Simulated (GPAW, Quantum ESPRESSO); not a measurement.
The O K edge of atom 5 in Ag2O3 (Pn-3m), with 4 Ag at 2.12 Å (tetrahedral, site symmetry -42m), was computed in 2 ways: excited-electron core hole (neutral cell) and no core hole. Program and functional: Quantum ESPRESSO XSpectra, PBE, Lorentzian half width 0.3 eV up to 4 eV, rising linearly to 2.5 eV at 25 eV; cells of 10 atoms.

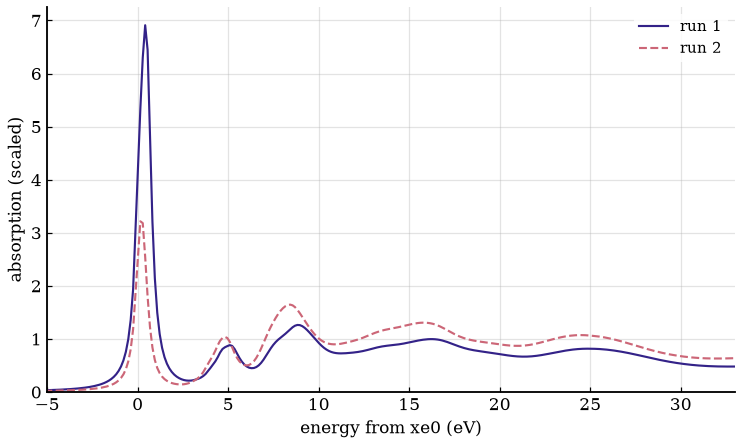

Each run is counted from its own lowest empty level or Fermi level and scaled to a mean of 1 over its first 20 eV.

Which run is which?

Run 1: no core hole (area from −2 to 6 eV 9.4, main maxima 0.4 eV (6.91), 5.1 eV (0.88), 8.8 eV (1.26) and 16.2 eV (1.00)). Run 2: excited-electron core hole (neutral cell) (area from −2 to 6 eV 5.3, main maxima 0.1 eV (3.22), 4.8 eV (1.04), 8.4 eV (1.65) and 15.8 eV (1.31)). With each curve scaled to its own mean, the area from −2 to 6 eV with the hole is 5.3 against 9.4, and the centre of weight from −1 to 20 eV moves by +2.3 eV (first and strongest maxima below 20 eV: 0.4 eV (6.91), 8.8 eV (1.26) and 16.2 eV (1.00) without the hole, 0.1 eV (3.22), 8.4 eV (1.65) and 15.8 eV (1.31) with it): the near-edge weight falls against the higher-lying part.

Measured cost of this study's runs, whether or not they are used above (PBE, Ag2O3, 10 atoms, cutoff 50 Ry), on shared hosts:

| program | run | k-mesh | core hole | hardware | wall time |
| --- | --- | --- | --- | --- | --- |
| Quantum ESPRESSO's pw.x | SCF | 6×6×6 | – | 4 MPI ranks of Arm Neoverse V2 | 66 s |
| Quantum ESPRESSO's xspectra.x | a stored spectrum broadened anew | 6×6×6 | – | 1 thread of Arm Neoverse V2 | 5 s |
| Quantum ESPRESSO's pw.x | SCF | 5×5×5 | XCH | 4 MPI ranks of Arm Neoverse V2 | 39 s |
| Quantum ESPRESSO's xspectra.x | a stored spectrum broadened anew | 6×6×6 | XCH | 1 thread of Arm Neoverse V2 | 5.4 s |

Each time is that of one step. Some steps read the files of earlier runs, which need not all be listed here.

[Hosts, paths, dates, database ids (printed as entryN), source tags and the programs' standing remarks are cut or masked in the printed files.]

[Lists of maxima count a maximum above −3 eV only where it reaches 4 % of the highest in the window and stands out from its surroundings by 2 % of it (1.5 % where it reaches 55 %); shoulders and weaker maxima are passed over, and of the rest the first, up to two pre-edge ones and the few strongest are named.]

[This study's Quantum ESPRESSO runs used version 7.5.]
